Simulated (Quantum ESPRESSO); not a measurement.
**LaNiC2: 7 runs along one coordinate**

System: LaNiC2 (Amm2, 4 atoms in the cell).
Method: Kohn-Sham DFT of a periodic cell, r2SCAN, SG15 PBE 1.2, spin-polarised (Quantum ESPRESSO 7.5).

The 7 runs differ only in the geometry, by an even scaling of the cell at fixed fractional positions. The structure derives from a Materials Project entry.

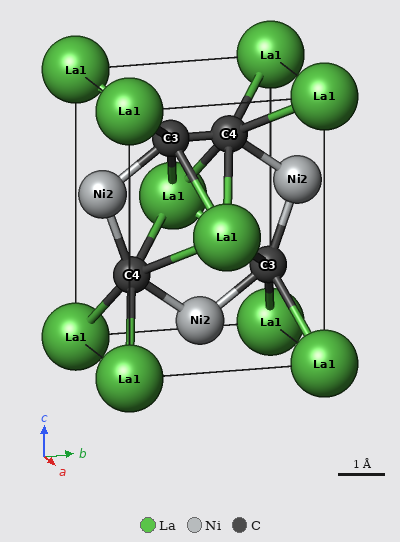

Figure 1. The structure of run 4 (ball-and-stick view of the cell 2 times as large as that of the calculation, set on its symmetry axes, seen slightly off an axis; atoms are numbered from 1 in the order of the input).

**Input of run 4**
```
&CONTROL
  calculation = 'scf'
  prefix = 'pwscf'
  outdir = './tmp'
  pseudo_dir = './pseudo'
  tprnfor = .true.
  disk_io = 'nowf'
/
&SYSTEM
  ibrav = 0
  nat = 4
  ntyp = 3
  ecutwfc = 88
  nbnd = 30
  input_dft = 'r2scan'
  occupations = 'smearing'
  smearing = 'fd'
  degauss = 0.00367493
  nspin = 2
  starting_magnetization(1) = 0
  starting_magnetization(2) = 0.0556
  starting_magnetization(3) = 0
  nosym = .true.
  nr1 = 48
  nr2 = 48
  nr3 = 48
/
&ELECTRONS
  conv_thr = 1d-08
  electron_maxstep = 120
  mixing_beta = 0.3
/
ATOMIC_SPECIES
La   138.9055 La_ONCV_PBE-1.2.upf
Ni    58.6934 Ni_ONCV_PBE-1.2.upf
C     12.0110 C_ONCV_PBE-1.2.upf
CELL_PARAMETERS angstrom
   3.9968026200    0.0000000000    0.0000000000
   0.0000000000    2.2694031300    3.0597332000
   0.0000000000   -2.2694031300    3.0597332000
ATOMIC_POSITIONS crystal
La     0.0000000000    0.0005396900    0.0005396900
Ni     0.5000000000    0.6115784400    0.6115784400
C      0.5000000000    0.1518024500    0.4510784200
C      0.5000000000    0.4510784200    0.1518024500
K_POINTS automatic
3 3 3 0 0 0
```

Command:
```bash
OMP_NUM_THREADS=1 mpirun -n 2 pw.x -nk 2 -in pw.in > pw.out
```

Lattice vectors (Å) and fractional positions of run 4:
```
   3.996803    0.000000    0.000000
   0.000000    2.269403    3.059733
   0.000000   -2.269403    3.059733
La  0.000000  0.000540  0.000540
Ni  0.500000  0.611578  0.611578
C   0.500000  0.151802  0.451078
C   0.500000  0.451078  0.151802
```

Run 5 differs from it as follows:
```diff
-   3.9968026200    0.0000000000    0.0000000000
-   0.0000000000    2.2694031300    3.0597332000
-   0.0000000000   -2.2694031300    3.0597332000
+   4.0232722829    0.0000000000    0.0000000000
+   0.0000000000    2.2844327278    3.0799969243
+   0.0000000000   -2.2844327278    3.0799969243
```

**Results, with one run withheld**

| run | volume per atom (Å³) | free energy per atom, from the lowest run given (meV) |
| --- | --- | --- |
| 1 | 13.044 | 27.83 |
| 2 | 13.321 | 11.97 |
| 3 | 13.599 | 2.92 |
| 4 | 13.876 | 0.00 |
| 5 | 14.154 | ? |
| 6 | 14.431 | 10.28 |
| 7 | 14.709 | 22.45 |

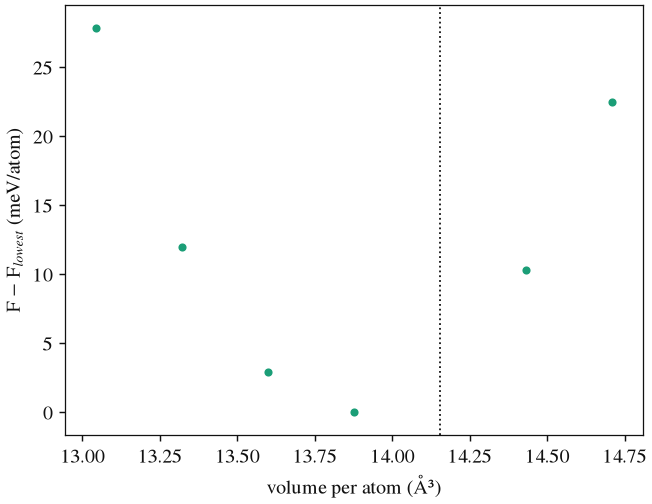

Figure 2. Free energy per atom of the runs given; the dotted line marks run 5.

What should run 5 give?

A cubic polynomial in V^(−2/3) (the Birch–Murnaghan form), fitted to the 6 runs given, misses them by at most 0.01 meV per atom. With x = V^(−2/3) − 0.17373 Å⁻², it reads F = 0.17694 + 592.86 x + 5.1985e+05 x² + 2.5641e+05 x³ (meV per atom). At run 5 it gives 2.65 meV per atom, and the run itself gives 2.63. The fit has its minimum at 13.878 Å³ per atom, where V d²F/dV² gives 160 GPa. Cell shape and fractional positions are held, so this is the stiffness under even scaling; the relaxed bulk modulus wasn't computed.

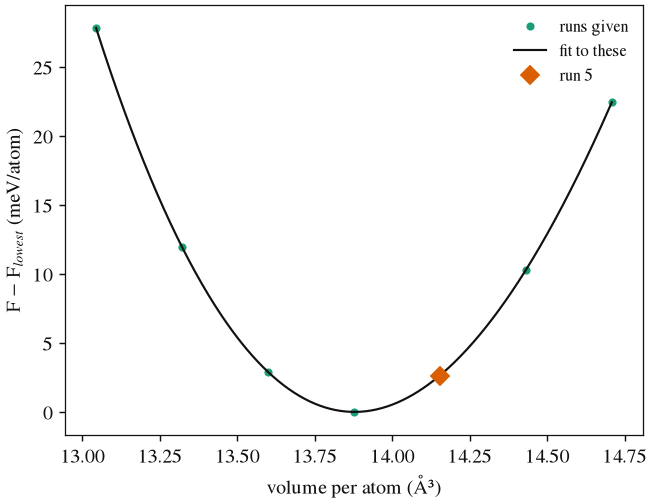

Figure 3. The fit and the withheld run.

**Some lines of the output (run 5)**
```
[...]
     total energy              =    -395.08515107 Ry
     total energy              =    -395.08512945 Ry
     total energy              =    -395.08518181 Ry
     total energy              =    -395.08518849 Ry
     total energy              =    -395.08519302 Ry
     total energy              =    -395.08519743 Ry
     total energy              =    -395.08519912 Ry
     total energy              =    -395.08519828 Ry
     total energy              =    -395.08520010 Ry
     total energy              =    -395.08520044 Ry
     total energy              =    -395.08520048 Ry
     the Fermi energy is    13.9936 ev
!    total energy              =    -395.08520049 Ry
     The total energy is F=E-TS. E is the sum of the following terms:
```

Notes: Further notes kept with the run: potentials made for another functional. Points of doubt noted for this run: coarse mesh; potentials made for another functional. The k-point mesh is coarse for a cell of this size, so the results may not be converged.

Time and hardware: 7 timed runs behind this (r2SCAN single point; inputs of 4 atoms) took 3.5 to 3.9 min of wall time each (median 3.7 min), on 2 MPI ranks of Arm Neoverse V1. The hosts were shared with other jobs, which can slow a run.
